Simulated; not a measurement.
Run report: HfRu, single-point calculation

HfRu (Pm, 2 atoms in the cell), computed with DFT PBEsol, scalar-relativistic, plane waves, PAW, no spin polarisation.

The structure derives from an entry of the Crystallography Open Database. It belongs to a series of runs on one base structure; here: atom 1 (Hf) moved by (-0.200, -0.100) A along x and y. Figures and captions count atoms from 1; the log counts them from 0 in places.

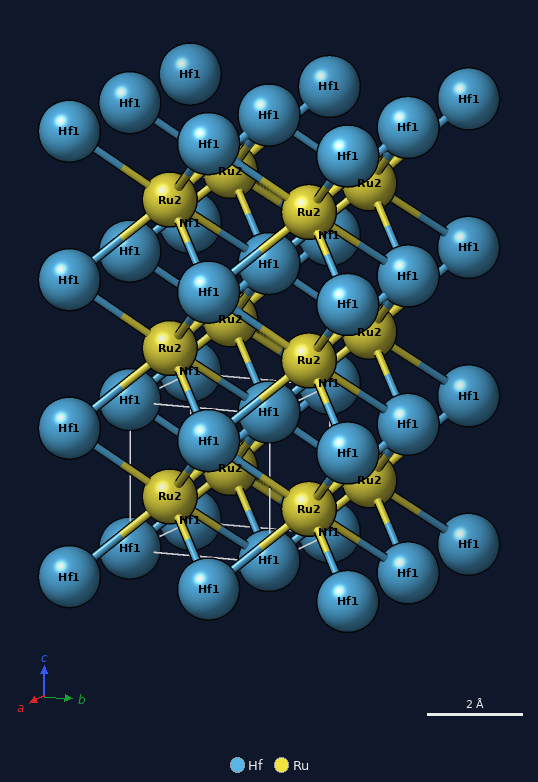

**Figure 1.** The structure (ball-and-stick view of the cell of the calculation, repeated 2 × 2 × 3, seen slightly off an axis; atoms are numbered from 1 in the order of the input). An atom can appear more than once, as a periodic image.

### Results in brief

- outcome: converged
- space group (tolerance 0.01 Å): Pm (6)
- electrons treated: 42
- free energy: −21415.8856 eV
- Fermi energy: 22.877 eV
- gap on the k-point mesh: none (metallic)
- pressure: 0.14 GPa
- largest force (length of the vector): 1.425 eV/Å
- hardware: 1 thread of Arm Neoverse V1, 24 GiB of memory available, shared host
- wall time: 87 s
- peak memory: 0.87 GiB

### Remarks

Spin–orbit coupling is left out, which matters for Hf.

### Input
```yaml
crystal:
  lattice:
    - [3.225, 0.0, 0.0]
    - [0.0, 3.225, 0.0]
    - [0.0, 0.0, 3.225]
  atoms:
    - { symbol: Hf, position: [-0.0620155039, -0.0310077519, 0.0] }
    - { symbol: Ru, position: [0.5, 0.5, 0.5] }
basis:
  ecutwfc: 420
kpoints:
  mp_grid: { grid: [14, 14, 14] }
hamiltonian:
  xc: pbesol
scf:
  occupations: { method: gaussian, width: 0.15 }
output:
  forces: true
  stress: true
  eigenvalues: true
```

Run as:
```bash
dft run input.yaml --threads 1 --pin off --max-ram 2560MiB --backend cpu --events-out ev --progress --plain --runs-dir out
```

### What the program printed
```
Engine: dft, aarch64-unknown-linux-gnu
Pseudopotentials: kind: paw
Pseudopotential: Hf, paw, valence charge 26, recommended cutoff 420 eV (normal), Hf.paw
Pseudopotential: Ru, paw, valence charge 16, recommended cutoff 420 eV (normal), Ru.paw
Functional definition: PBEsol
  exchange = pbesol_x
  correlation = pbesol_c
Crystal: 2 atoms, lattice volume = 33.542 Å³
Basis set: ecut = 420 eV, 691 PW (Γ), exchange–correlation on 48×48×48 points (8 copies of the dense FFT grid, shifted against one another)
Bands: 26, of which v1, the nominal top of the filled ones, is band 21 counted from 1 (20 counted from 0)
Symmetry: 2 space group operations
Space group: Pm (ITA 6), of the structure as read, at distance tolerance 3.2e-5 Å
k-points: 800 of 2744 (time reversal used)
Non-local potential: Hf, projectors of the file, l = 0: 3, l = 1: 2, l = 2: 2, l = 3: 3
Non-local potential: Ru, projectors of the file, l = 0: 3, l = 1: 2, l = 2: 2, l = 3: 1
PAW form: soft (Blöchl's): semilocal exchange-correlation on the pseudo side does not see the compensation charge
PAW frozen core: Hf, regenerated for the run's functional, and the local potential with it (the file was generated under x = pbe(κ = 0.804, μ = 0.2195149727645171), c = pbe(β = 0.06672455060314922))
PAW frozen core: Ru, regenerated for the run's functional, and the local potential with it (the file was generated under x = pbe(κ = 0.804, μ = 0.2195149727645171), c = pbe(β = 0.06672455060314922))
PAW one-centre angular grid: Hf, 590 points (default); XC on 64 Gauss nodes
PAW one-centre angular grid: Ru, 590 points (default); XC on 64 Gauss nodes
Initial density: superposition of atomic densities (neutral atoms: chi_scale 0, normalization atom), corrected by the library's trained network
Initial wavefunctions: pseudopotential atomic-orbital guess
Functional: x = pbesol(κ = 0.804, μ = 0.12345679012345678), c = pbesol(β = 0.046)
SCF iter   1: F=—  HF=-21415.904493 eV  |F-HF|=—  |Δ(HF+E_count)|=         —  Δρ=1.63e-2  dr2=1.53e-1  ethr=1.77e-3  ⟨swp⟩=4.9  Hψ=80659  notcnv=0
preconditioner: auto → Kerker (q_TF=auto, 2.832 Å⁻¹)  [metal: Δε(μ)=0.003 eV  Ē_g=14.953 eV  σ=0.150 eV  W_gap=0.01  n_scr=18 (ndim 8)  ℏωp=36.3 eV  f_vac=0.000  D(μ)=0.48/eV (n_scr^D=0)]
SCF iter   2: F=—  HF=-21415.890582 eV  |F-HF|=—  |Δ(HF+E_count)|=   1.39e-2  Δρ=7.92e-3  dr2=4.02e-2  ethr=3.65e-4  ⟨swp⟩=1.0  Hψ=27200  notcnv=0
SCF iter   3: F=—  HF=-21415.885807 eV  |F-HF|=—  |Δ(HF+E_count)|=   4.77e-3  Δρ=1.36e-3  dr2=6.94e-4  ethr=9.57e-5  ⟨swp⟩=1.7  Hψ=21261  notcnv=0  defer=4
SCF iter   4: F=—  HF=-21415.885776 eV  |F-HF|=—  |Δ(HF+E_count)|=   3.07e-5  Δρ=5.64e-4  dr2=1.83e-4  ethr=1.65e-6  ⟨swp⟩=2.4  Hψ=37351  notcnv=0  defer=5
SCF iter   5: F=—  HF=-21415.885579 eV  |F-HF|=—  |Δ(HF+E_count)|=   1.98e-4  Δρ=2.27e-4  dr2=1.05e-5  ethr=4.37e-7  ⟨swp⟩=2.0  Hψ=36080  notcnv=0  defer=6
SCF iter   6: F=—  HF=-21415.885580 eV  |F-HF|=—  |Δ(HF+E_count)|=   1.66e-6  Δρ=5.66e-5  dr2=8.10e-7  ethr=2.50e-8  ⟨swp⟩=2.0  Hψ=36650  notcnv=0  defer=5
SCF iter   7: F=—  HF=-21415.885580 eV  |F-HF|=—  |Δ(HF+E_count)|=   1.69e-7  Δρ=1.85e-5  dr2=1.18e-7  ethr=2.38e-10  ⟨swp⟩=7.3  Hψ=100279  notcnv=0
SCF iter   8: F=-21415.885580 eV  HF=-21415.885580 eV  |F-HF|=3.31e-9  |Δ(HF+E_count)|=  4.73e-10  Δρ=3.10e-6  dr2=2.66e-9  ethr=2.38e-10  ⟨swp⟩=4.0  Hψ=68134  notcnv=0
SCF 1 converged in 8 iterations: F = -21415.885580 eV  dr2 = 2.66e-9
  greatest PAW one-centre occupation: 0.999 electrons in one spin orbital (limit 2), on the Ru atom at site 1 (counted from 0), in its partial waves of l = 0
```

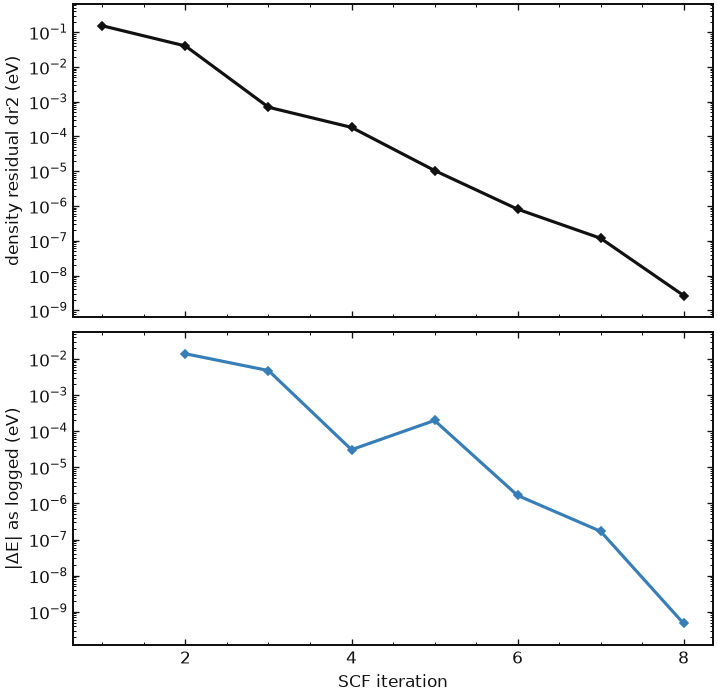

**Figure 2.** Convergence of the self-consistent field: density residual dr2 and size of the energy change against the SCF iteration. The residual falls at every step.

```
SCF converged after 8 iterations
Free energy (F): -21415.885580 eV
Harris-Foulkes:  -21415.885580 eV  (|F-HF|=3.31e-9)
Internal energy: -21415.879572 eV  (E = F + TS)
E sigma→0 (E₀):  -21415.882576 eV
Entropy (-TS):   -0.006008 eV (-3.004 meV/atom)
Fermi energy:    22.876547 eV
--- Per-component energies (eV) ---
  E_band       = 48.722728
  E_kinetic    = 942.710495
  E_local      = -6104.224093  (includes V_loc(G=0)·N_el)
  E_nonlocal   = -891.901339
  E_hartree    = 2708.022231
  E_xc         = -488.824573
  E_vxc        = -506.692336  (∫ρ·V_xc dr)
  E_paw        = -10208.719338  (= ΣΔE_a)
  E_vpaw       = 1192.786711  (= ΣTr[D̂ρ^β])
  E_aug_tail   = -0.000198  (compensation charges beyond the density's cutoff)
  E_ewald      = -7374.447145
  E_core_change = 1.504388  (= ΣΔE_core)
  E_smearing   = -0.006008  (= −TS)
  E_closure    = 0.000000  (closes the sum)
  Σ components = -21415.885580   (vs F -21415.885580, Δ=0.00e0)
--- Forces (eV/Å), atoms counted from 1 ---
  atom   1  Hf     1.26323343     0.65969248     0.00000000
  atom   2  Ru    -1.26322001    -0.65969236     0.00000000
  max |Σ_I F_I| component: 1.34e-5 eV/Å
--- Stress (GPa, compression-positive) ---
       -0.663629       1.212149       0.000000
        1.212149       0.357727       0.000000
        0.000000       0.000000       0.732721
  P = ⅓ Tr σ = 0.1423 GPa (1.423 kbar)
--- Band table (eV; the first three rows and the last of 800) ---
  k-point 0: bands = ["-49.7377", "-39.0616", "-19.7656", "-19.7624", "-19.7424", "-7.6171", "-7.6023", "-7.5976", "11.0056", "11.0072", "11.0080", "11.0176", "11.0229", "11.0242", "11.0308", "14.9022", "17.7204", "17.8920", "21.0039", "21.2324", "21.2384", "24.4971", "24.9590", "28.2303", "28.2482", "28.6607"]
  k-point 1: bands = ["-49.7374", "-39.0609", "-19.7665", "-19.7649", "-19.7418", "-7.6187", "-7.6164", "-7.6019", "11.0059", "11.0061", "11.0084", "11.0181", "11.0220", "11.0236", "11.0303", "15.0156", "17.7998", "17.9423", "20.9899", "21.2174", "21.2634", "24.3754", "24.9789", "27.9572", "28.1671", "28.2201"]
  k-point 2: bands = ["-49.7365", "-39.0590", "-19.7777", "-19.7633", "-19.7402", "-7.6772", "-7.6145", "-7.6007", "11.0022", "11.0070", "11.0091", "11.0155", "11.0205", "11.0257", "11.0286", "15.3469", "18.0030", "18.1106", "20.9566", "21.1739", "21.3312", "24.0210", "25.0577", "27.2666", "27.3565", "28.0860"]
  k-point 799: bands = ["-49.7201", "-39.0136", "-19.8372", "-19.8339", "-19.8122", "-7.9439", "-7.9275", "-7.9221", "10.9998", "11.0037", "11.0053", "11.0071", "11.0367", "11.0373", "11.0376", "19.7826", "19.7849", "19.8093", "20.9643", "21.0628", "21.1016", "22.8560", "22.8695", "29.0767", "29.0973", "29.5180"]
```

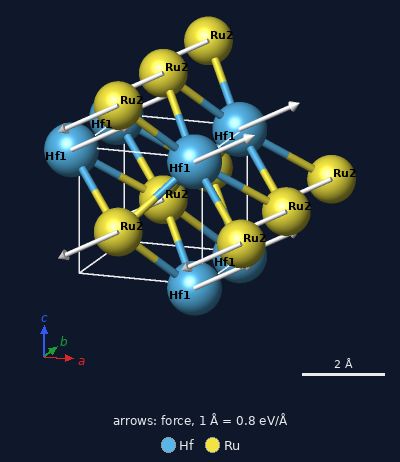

**Figure 3.** Forces on the atoms as white arrows (ball-and-stick view of the cell of the calculation, set on other vectors, seen slightly off an axis; bonded neighbours outside the cell are drawn too; atoms are numbered from 1 in the order of the input). The largest act on Hf1 (1.43 eV/Å); Ru2 (1.43 eV/Å). The geometry is not a stationary point of this energy.

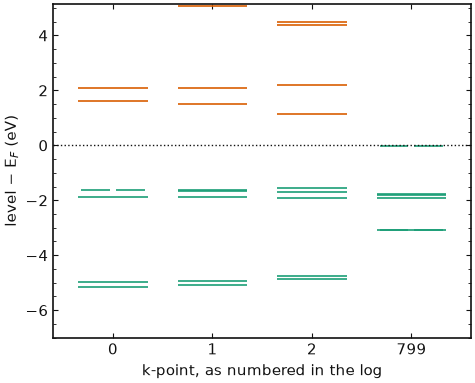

**Figure 4.** Kohn–Sham levels near the Fermi level (dotted) at the few k-points that the log prints; levels within 0.02 eV of each other stand side by side. The system is metallic on the full mesh.
